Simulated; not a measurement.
# C7H7Cl3Ti: single-point calculation

The run: single-point calculation of C7H7Cl3Ti (Ti(C5H4vinyl)Cl3). Method and program: RHF-MP2, frozen core/def2-SVP.

The geometry comes from this level: PBE-D4/def2-SVP.

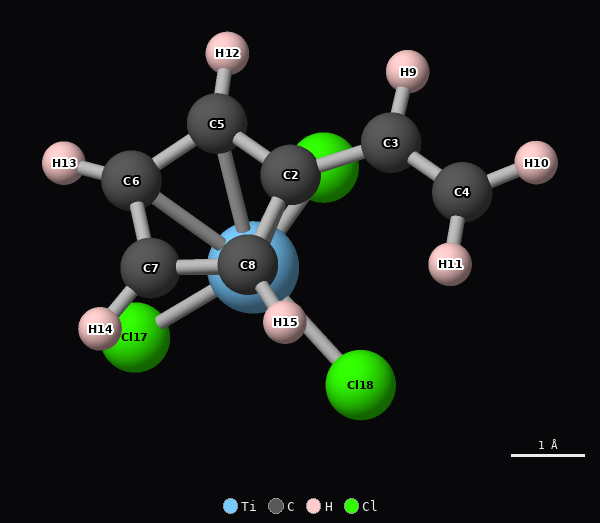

Figure 1. The structure (ball-and-stick view, seen at a tilt; atoms are numbered from 1 in the order of the input). Sticks mark near contacts. Bond lengths as drawn: Cl–Ti 2.22 Å, C–C 1.35 to 1.46 Å, C–H 1.10 Å and C–Ti 2.36 to 2.37 Å.

The input
```yaml
crystal:
  periodic: [false, false, false]
  atoms:
    - {symbol: Ti, position_ang: [-0.254792, 0.752810, -1.393275]}
    - {symbol: C, position_ang: [0.337942, -0.254653, 0.667477]}
    - {symbol: C, position_ang: [1.127422, -1.483082, 0.607036]}
    - {symbol: C, position_ang: [0.629908, -2.737087, 0.546606]}
    - {symbol: C, position_ang: [0.883649, 1.074556, 0.658802]}
    - {symbol: C, position_ang: [-0.186497, 2.005430, 0.617185]}
    - {symbol: C, position_ang: [-1.410408, 1.266990, 0.608668]}
    - {symbol: C, position_ang: [-1.092600, -0.116030, 0.640176]}
    - {symbol: H, position_ang: [2.220766, -1.335225, 0.602813]}
    - {symbol: H, position_ang: [1.300088, -3.608184, 0.501760]}
    - {symbol: H, position_ang: [-0.452995, -2.939298, 0.521602]}
    - {symbol: H, position_ang: [1.952532, 1.316072, 0.635303]}
    - {symbol: H, position_ang: [-0.095009, 3.095770, 0.549752]}
    - {symbol: H, position_ang: [-2.416809, 1.695498, 0.531216]}
    - {symbol: H, position_ang: [-1.816254, -0.937355, 0.607076]}
    - {symbol: Cl, position_ang: [1.786272, 0.693492, -2.265689]}
    - {symbol: Cl, position_ang: [-1.221152, 2.505490, -2.348019]}
    - {symbol: Cl, position_ang: [-1.292043, -0.995192, -2.288487]}
basis:
  gaussian: {orbitals: def2-SVP, initial_orbitals: start.molden}
correlation: {method: mp2}
scf: {omitted_lower_state_checks: [starts]}
output: {orbitals: {seedname: orbitals}}
```

Hardware: 4 threads of Arm Neoverse V1, 23 GiB of memory available, shared host.

Command:
```bash
dft run in.yaml --threads 4 --pin off --events-out ev --progress --plain --max-ram 6963MiB
```

Log
```
Functional definition: HF
  name "HF"
  cite "Fock, Z. Phys. 61, 126 (1930) doi:10.1007/BF01340294"
  parent pbe
  exchange = exact_x
  correlation = 0
these checks for a lower state are left out or cut short: starts
2209 factors; integrals over basis functions are off by at most 1.6e-3 eV
mean field evaluation 1: about -67903.2903 eV, gradient 3.3e1 eV
mean field evaluation 2: about -67905.1073 eV, gradient 2.1e0 eV
mean field evaluation 4: about -67905.5006 eV, gradient 1.0e0 eV
mean field evaluation 8: about -67905.5037 eV, gradient 1.0e-4 eV
mean field -67905.50369431 eV, -2495.4812327624 hartree, gradient 2.2e-6 eV, S^2 0.000000; 0 other end points of the search recorded, 0 dependent functions left out; unrestricted orbitals would lower it
27 core orbitals not correlated: weight in the atoms' cores, before any rotation towards them, 1.000 or more for the frozen orbitals, at most 0.000 for the correlated occupied ones
reference -67905.50369431 eV, -2495.4812327624 hartree; 34, 34 occupied and 157, 157 virtual orbitals, 2209 factors
second order -45.76718311 eV of doubles, -0.00000000 eV of singles
Total energy: -67951.27087742 eV, -2497.1631457195 hartree
Checks for a lower state left out: starts
```

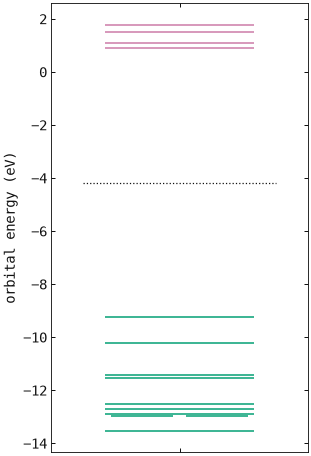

Figure 2. Orbital energies near the frontier; the dotted line parts filled from empty levels, and levels within 0.02 eV of each other stand side by side. Highest filled −9.25 eV, lowest empty 0.90 eV, 10.15 eV apart.

Key numbers

| quantity | value |
| --- | --- |
| outcome | converged |
| total energy | −67951.2709 eV |
| mean-field energy | −67905.5037 eV |
| SCF solution under orbital rotations | stable within restricted orbitals |
| HOMO | −9.25 eV |
| LUMO | 0.90 eV |
| wall time | 9.5 s (CPU time 36 s) |
| peak memory | 0.89 GiB |
